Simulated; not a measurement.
## CH7BrSi: nudged elastic band

CH7BrSi, computed with RKS PBE0-D4/def2-SVP.

Figures and captions count atoms from 1; the log counts them from 0 in places.

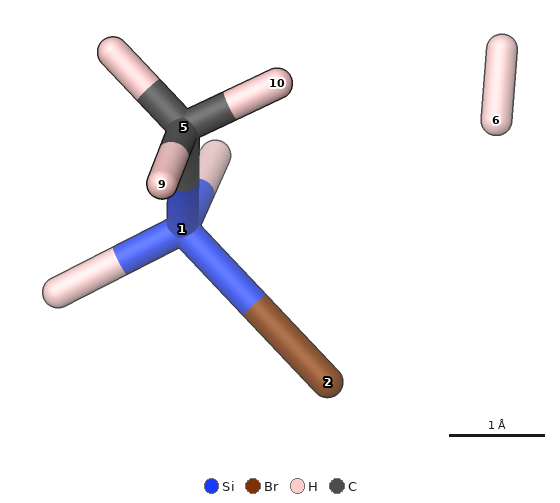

The structure as given in the input (stick view, seen at a tilt; atoms are numbered from 1 in the order of the input).

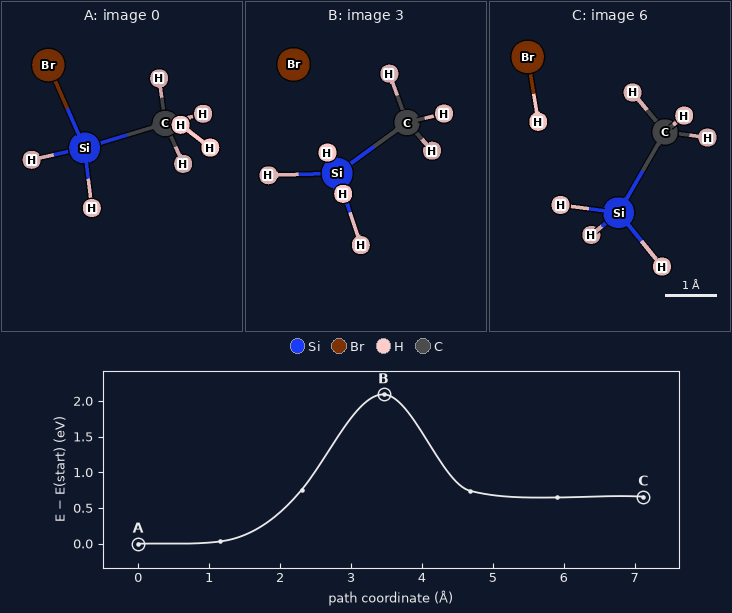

Images of the last band (counted from 0; ball-and-stick, seen at a tilt) above the energy along the path; the line is a cubic interpolation that uses the forces. The highest image is number 3, 2.092 eV above the start and 1.433 eV above the end (the climbing image); the end lies 0.659 eV above the start. The path is 7.12 Å long. The band converged in 16 iterations. The end points carry forces over 0.1 eV/Å, so they aren't fully relaxed minima and the barriers are approximate.

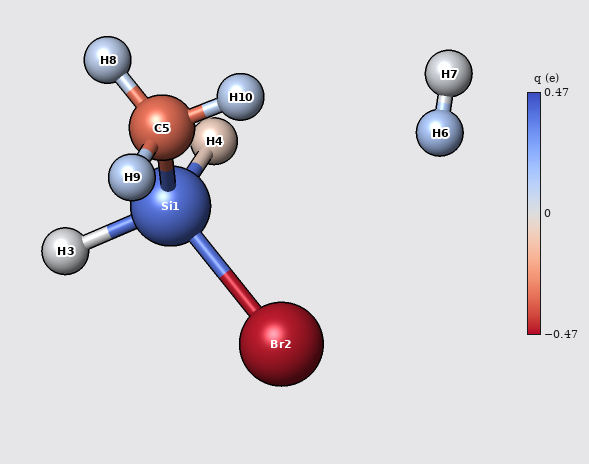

Mulliken charges, as the colour of each atom (ball-and-stick view, seen at a tilt; atoms are numbered from 1 in the order of the input). By element: Si +0.38, Br −0.45, H −0.07 to +0.14 and C −0.32 e.

The input and output of the run follow.

**Input file**
```yaml
crystal:
  periodic: [false, false, false]
  atoms:
    - {symbol: Si, position_ang: [-0.882709, -0.655488, -0.189930]}
    - {symbol: Br, position_ang: [0.379418, -1.622244, -1.754607]}
    - {symbol: H, position_ang: [-1.920501, -1.642328, 0.194853]}
    - {symbol: H, position_ang: [-1.525563, 0.522534, -0.819967]}
    - {symbol: C, position_ang: [0.179083, -0.172812, 1.255655]}
    - {symbol: H, position_ang: [1.307211, 1.544633, -1.807695]}
    - {symbol: H, position_ang: [1.283155, 2.241750, -1.540722]}
    - {symbol: H, position_ang: [-0.435497, 0.299735, 2.027136]}
    - {symbol: H, position_ang: [0.664112, -1.049780, 1.688353]}
    - {symbol: H, position_ang: [0.951292, 0.534002, 0.946825]}
basis:
  gaussian: {orbitals: def2-SVP}
hamiltonian: {xc: pbe0, dispersion: d4}
neb:
  images: 5
  climbing: true
  max_iterations: 40
  initial_path: idpp
  final_atoms:
    - {symbol: Si, position_ang: [-1.009925, 0.537992, -0.179020]}
    - {symbol: Br, position_ang: [2.615232, -1.118042, -1.796034]}
    - {symbol: H, position_ang: [-2.319984, -0.160276, -0.253423]}
    - {symbol: H, position_ang: [-1.248585, 1.989128, 0.037083]}
    - {symbol: C, position_ang: [0.074246, -0.183341, 1.158744]}
    - {symbol: H, position_ang: [1.349256, -0.459672, -1.764129]}
    - {symbol: H, position_ang: [-0.355543, 0.392447, -1.516094]}
    - {symbol: H, position_ang: [-0.403415, -0.077405, 2.135500]}
    - {symbol: H, position_ang: [0.258221, -1.245408, 0.982459]}
    - {symbol: H, position_ang: [1.040497, 0.324578, 1.194813]}
```

Run as:
```bash
dft run in.yaml --threads 4 --pin off --events-out ev --progress --plain --max-ram 9574MiB
```

**Log**
```
Functional definition: PBE0
  name "PBE0"
  cite "Adamo & Barone, J. Chem. Phys. 110, 6158 (1999) doi:10.1063/1.478522"
  cite "Perdew, Burke & Ernzerhof, Phys. Rev. Lett. 77, 3865 (1996) doi:10.1103/PhysRevLett.77.3865"
  parent pbe
  parameter a = 0.25
  parameter kappa = 0.804
  parameter beta = 0.06672455060314922
  exchange = (1 - a)*pbe_x(kappa = kappa, mu = beta*pi^2/3) + a*exact_x
  correlation = pbe_c(beta = beta)
1044 factors; integrals over basis functions are off by at most 2.8e-4 eV
mean field evaluation 1: about -79047.3478 eV, gradient 3.9e1 eV
mean field evaluation 2: about -79046.2600 eV, gradient 4.2e1 eV
mean field evaluation 4: about -79051.0746 eV, gradient 1.0e0 eV
mean field evaluation 8: about -79051.0784 eV, gradient 8.4e-3 eV
mean field -79051.07839337 eV, -2905.0735482108 hartree, gradient 4.7e-5 eV, S^2 0.000000; 0 other end points of the search recorded, 0 dependent functions left out
the calculation of the forces begins
reference -79051.07842057 eV, -2905.0735492106 hartree; 31, 31 occupied and 68, 68 virtual orbitals, 1044 factors
1048 factors; integrals over basis functions are off by at most 8.8e-4 eV
mean field evaluation 16: about -79050.4170 eV, gradient 2.4e0 eV
mean field -79050.43943171 eV, -2905.0500668028 hartree, gradient 2.1e-5 eV, S^2 0.000000; 0 other end points of the search recorded, 0 dependent functions left out
[... from here on the field's lines of each further geometry are left out, up to the last ...]
WARN: NEB end point (image 0): max|allowed force component| = 5.164e-1 eV/Å (the criterion of neb.relax_end_points is 1.000e-2). That is over neb.f_tol: it is no minimum, so the barrier can be far off. Relax it first
WARN: NEB end point (image 6): max|allowed force component| = 2.731e-1 eV/Å (the criterion of neb.relax_end_points is 1.000e-2). That is over neb.f_tol: it is no minimum, so the barrier can be far off. Relax it first
NEB iter   1: max|band force component| = 3.934e0 eV/Å  barrier→ = 5.3147 eV  barrier← = 4.6555 eV  Δτ_max = 0.2000 Å  (175 SCF iters)
NEB iter   2: max|band force component| = 5.062e0 eV/Å  barrier→ = 3.9460 eV  barrier← = 3.2868 eV  Δτ_max = 0.1007 Å  (145 SCF iters)
NEB iter   3: max|band force component| = 2.047e0 eV/Å  barrier→ = 3.5203 eV  barrier← = 2.8611 eV  Δτ_max = 0.2000 Å  (130 SCF iters)
NEB iter   4: max|band force component| = 2.664e0 eV/Å  barrier→ = 3.2207 eV  barrier← = 2.5615 eV  Δτ_max = 0.1005 Å  (132 SCF iters)
NEB iter   5: max|band force component| = 1.759e0 eV/Å  barrier→ = 2.9096 eV  barrier← = 2.2504 eV  Δτ_max = 0.2000 Å  (123 SCF iters)
NEB iter   6: max|band force component| = 1.263e0 eV/Å  barrier→ = 2.4925 eV  barrier← = 1.8333 eV  Δτ_max = 0.2000 Å  (124 SCF iters)
NEB iter   7: max|band force component| = 8.057e-1 eV/Å  barrier→ = 2.2864 eV  barrier← = 1.6273 eV  Δτ_max = 0.2000 Å  (119 SCF iters)
NEB iter   8: max|band force component| = 8.339e-1 eV/Å  barrier→ = 2.2013 eV  barrier← = 1.5421 eV  Δτ_max = 0.0995 Å  (118 SCF iters)
NEB iter   9: max|band force component| = 4.418e-1 eV/Å  barrier→ = 2.1376 eV  barrier← = 1.4784 eV  CI = image 3  Δτ_max = 0.1999 Å  (116 SCF iters)
NEB iter  10: max|band force component| = 3.868e-1 eV/Å  barrier→ = 2.1096 eV  barrier← = 1.4504 eV  CI = image 3  Δτ_max = 0.1034 Å  (113 SCF iters)
NEB iter  11: max|band force component| = 2.497e-1 eV/Å  barrier→ = 2.1020 eV  barrier← = 1.4428 eV  CI = image 3  Δτ_max = 0.0507 Å  (112 SCF iters)
NEB iter  12: max|band force component| = 1.456e-1 eV/Å  barrier→ = 2.0972 eV  barrier← = 1.4380 eV  CI = image 3  Δτ_max = 0.0708 Å  (112 SCF iters)
NEB iter  13: max|band force component| = 1.136e-1 eV/Å  barrier→ = 2.0945 eV  barrier← = 1.4353 eV  CI = image 3  Δτ_max = 0.0449 Å  (113 SCF iters)
NEB iter  14: max|band force component| = 9.887e-2 eV/Å  barrier→ = 2.0944 eV  barrier← = 1.4353 eV  CI = image 3  Δτ_max = 0.0371 Å  (108 SCF iters)
NEB iter  15: max|band force component| = 7.538e-2 eV/Å  barrier→ = 2.0929 eV  barrier← = 1.4337 eV  CI = image 3  Δτ_max = 0.0151 Å  (112 SCF iters)
the calculation of the forces begins
reference -79050.44744152 eV, -2905.0503611580 hartree; 31, 31 occupied and 68, 68 virtual orbitals, 1048 factors
these checks for a lower state are left out or cut short: stability, starts, cluster_reference, orbital_swaps, neighbouring_geometries, increment
1048 factors; integrals over basis functions are off by at most 8.9e-4 eV
mean field -79050.44155844 eV, -2905.0501449588 hartree, gradient 2.1e-6 eV, S^2 0.000000; 0 other end points of the search recorded, 0 dependent functions left out
the calculation of the forces begins
reference -79050.44158672 eV, -2905.0501459983 hartree; 31, 31 occupied and 68, 68 virtual orbitals, 1048 factors
NEB iter  16: max|band force component| = 4.332e-2 eV/Å  barrier→ = 2.0922 eV  barrier← = 1.4330 eV  CI = image 3  CI's point: of a kind that is not told: the force calls were inconclusive, a negative curvature could not be distinguished from the path's own, the only one lies far off the path, or fixed occupations may fill a level only in part  Δτ_max = 0.0000 Å  (898 SCF iters)
Total energy: -79049.14035600 eV, -2905.0023266511 hartree
Atom 0 at    -0.643204    -0.003309    -0.315635 Å, force    -0.008693     0.019413     0.002463 eV/Å
Atom 1 at     1.249305    -1.693039    -1.261715 Å, force     0.008187    -0.001573    -0.008916 eV/Å
Atom 2 at    -1.594864    -1.092566    -0.638778 Å, force     0.005716     0.001509     0.004539 eV/Å
Atom 3 at    -1.461637     1.261113    -0.417421 Å, force    -0.003333    -0.008958     0.006098 eV/Å
Atom 4 at     0.304695     0.135300     1.277710 Å, force    -0.010363     0.045991    -0.002497 eV/Å
Atom 5 at     0.556440     0.053571    -1.712022 Å, force     0.004039    -0.011028     0.003728 eV/Å
Atom 6 at     0.072984     0.794865    -1.701069 Å, force    -0.000957    -0.004525    -0.005922 eV/Å
Atom 7 at    -0.317338     0.647171     2.029998 Å, force     0.003772    -0.010913    -0.003347 eV/Å
Atom 8 at     0.629547    -0.849740     1.635347 Å, force    -0.000864    -0.013205    -0.005076 eV/Å
Atom 9 at     1.204073     0.746636     1.103486 Å, force     0.002496    -0.016709     0.008929 eV/Å
Dipole moment:    -0.371011     0.587654     0.299153 e Å
```

**The last band as extended XYZ (Å, eV, eV/Å)**
```
10
Properties=species:S:1:pos:R:3:forces:R:3 image=0 energy=-79051.23257
Si   -0.8827   -0.6555   -0.1899    0.0092  -0.0139  -0.0556
Br    0.3794   -1.6222   -1.7546    0.0867  -0.0522  -0.0930
H    -1.9205   -1.6423    0.1949   -0.1126  -0.0913   0.0494
H    -1.5256    0.5225   -0.8200   -0.0779   0.1230  -0.0531
C     0.1791   -0.1728    1.2557   -0.0870  -0.0307  -0.0895
H     1.3072    1.5446   -1.8077    0.0109  -0.5164  -0.1891
H     1.2832    2.2418   -1.5407   -0.0168   0.5021   0.1942
H    -0.4355    0.2997    2.0271   -0.1557   0.1229   0.2047
H     0.6641   -1.0498    1.6884    0.1332  -0.2380   0.1183
H     0.9513    0.5340    0.9468    0.2100   0.1945  -0.0861
10
Properties=species:S:1:pos:R:3:forces:R:3 image=1 energy=-79051.20182
Si   -0.7401   -0.4786   -0.1584   -0.0071  -0.0291   0.0109
Br    0.6157   -1.6031   -1.5449   -0.0396  -0.0107  -0.0170
H    -1.9331   -1.3452    0.0451   -0.0171  -0.0275   0.0685
H    -1.1690    0.7861   -0.8190    0.0009  -0.0434  -0.0314
C     0.1972   -0.1397    1.4195   -0.0031  -0.0059   0.0061
H     1.0580    1.1428   -2.1481    0.0318   0.0559  -0.0275
H     0.7918    1.8449   -2.0205    0.0538   0.0638  -0.0304
H    -0.4465    0.3703    2.1536   -0.0075  -0.0007  -0.0003
H     0.5593   -1.0801    1.8605   -0.0037   0.0028   0.0200
H     1.0667    0.5026    1.2122   -0.0084  -0.0052   0.0009
10
Properties=species:S:1:pos:R:3:forces:R:3 image=2 energy=-79050.47514
Si   -0.6507   -0.2891   -0.2180   -0.0014  -0.3414   0.1127
Br    0.8935   -1.6113   -1.2994   -0.3609   0.0434   0.0402
H    -1.8139   -1.1937   -0.3298   -0.2215  -0.1925   0.4264
H    -1.1914    1.0473   -0.6505    0.2531  -0.3034  -0.2987
C     0.2503    0.0042    1.3812   -0.0439  -0.0311   0.0939
H     0.7849    0.6101   -2.0151    0.2081   0.5286  -0.3447
H     0.3481    1.2285   -1.9242    0.2558   0.3650  -0.2992
H    -0.3626    0.5321    2.1251   -0.0333  -0.0188   0.0767
H     0.6080   -0.9545    1.7757    0.0233  -0.0120   0.1907
H     1.1337    0.6264    1.1549   -0.0794  -0.0377   0.0021
10
Properties=species:S:1:pos:R:3:forces:R:3 image=3 energy=-79049.14033
Si   -0.6432   -0.0033   -0.3156   -0.0087   0.0194   0.0025
Br    1.2493   -1.6930   -1.2617    0.0082  -0.0016  -0.0089
H    -1.5949   -1.0926   -0.6388    0.0057   0.0015   0.0045
H    -1.4616    1.2611   -0.4174   -0.0033  -0.0090   0.0061
C     0.3047    0.1353    1.2777   -0.0104   0.0460  -0.0025
H     0.5564    0.0536   -1.7120    0.0040  -0.0110   0.0037
H     0.0730    0.7949   -1.7011   -0.0010  -0.0045  -0.0059
H    -0.3173    0.6472    2.0300    0.0038  -0.0109  -0.0033
H     0.6295   -0.8497    1.6353   -0.0009  -0.0132  -0.0051
H     1.2041    0.7466    1.1035    0.0025  -0.0167   0.0089
10
Properties=species:S:1:pos:R:3:forces:R:3 image=4 energy=-79050.49181
Si   -0.8565    0.3224   -0.3035   -0.0564   0.1024   0.0085
Br    1.7107   -1.8312   -1.5152    0.1073  -0.0447  -0.0746
H    -1.5438   -0.9734   -0.5864   -0.0036   0.0416   0.0122
H    -1.8721    1.4075   -0.1962   -0.0956   0.0511   0.0651
C     0.2325    0.2493    1.2291   -0.0041   0.0249  -0.0243
H     1.0163   -0.5920   -1.7478    0.1125  -0.1611  -0.0121
H    -0.0553    0.6869   -1.5295   -0.0268  -0.0199   0.0454
H    -0.3444    0.5715    2.1090    0.0011  -0.0263   0.0254
H     0.6163   -0.7643    1.4152   -0.0133   0.0077  -0.0616
H     1.0963    0.9233    1.1253   -0.0210   0.0243   0.0160
10
Properties=species:S:1:pos:R:3:forces:R:3 image=5 energy=-79050.58516
Si   -1.0129    0.4111   -0.2694    0.0016  -0.0010  -0.0026
Br    2.3457   -1.7967   -1.5065   -0.0052  -0.0011   0.0005
H    -1.9892   -0.7191   -0.3235    0.0045  -0.0031  -0.0029
H    -1.7696    1.6991   -0.2191   -0.0018  -0.0025   0.0000
C     0.1554    0.2392    1.1877    0.0019   0.0019   0.0033
H     1.3179   -0.8449   -1.7802   -0.0025   0.0022  -0.0003
H    -0.2419    0.3993   -1.5599    0.0016   0.0033   0.0012
H    -0.4066    0.2026    2.1333    0.0006   0.0024  -0.0010
H     0.7512   -0.6824    1.1030   -0.0013  -0.0004   0.0022
H     0.8500    1.0918    1.2345    0.0006  -0.0016  -0.0005
10
Properties=species:S:1:pos:R:3:forces:R:3 image=6 energy=-79050.57338
Si   -1.0773    0.3228   -0.2767   -0.0186   0.0039  -0.0120
Br    2.7218   -1.2666   -1.5175    0.0161  -0.0025   0.0183
H    -2.2781   -0.5275   -0.0655   -0.1209  -0.0843   0.0186
H    -1.5132    1.7271   -0.4943   -0.0448   0.1390  -0.0241
C     0.1143    0.1906    1.1543   -0.0821   0.0083  -0.1024
H     1.3769   -0.7988   -1.6156   -0.0228   0.0051  -0.0167
H    -0.4267   -0.1387   -1.5420    0.0644  -0.0433  -0.1150
H    -0.3606    0.5274    2.0787   -0.1227   0.0881   0.2439
H     0.4422   -0.8416    1.2958    0.0926  -0.2731   0.0355
H     1.0007    0.8053    0.9827    0.2387   0.1588  -0.0460
```

**Results in brief**

```tsv
quantity	value
outcome	converged
highest image above the start	2.092 eV
highest image above the end	1.433 eV
dipole moment (one image of the band)	3.63 D
hardware	4 threads of Arm Neoverse V1, 23 GiB of memory available, shared host
wall time	2.4 min (CPU time 8.7 min)
peak memory	0.46 GiB
```
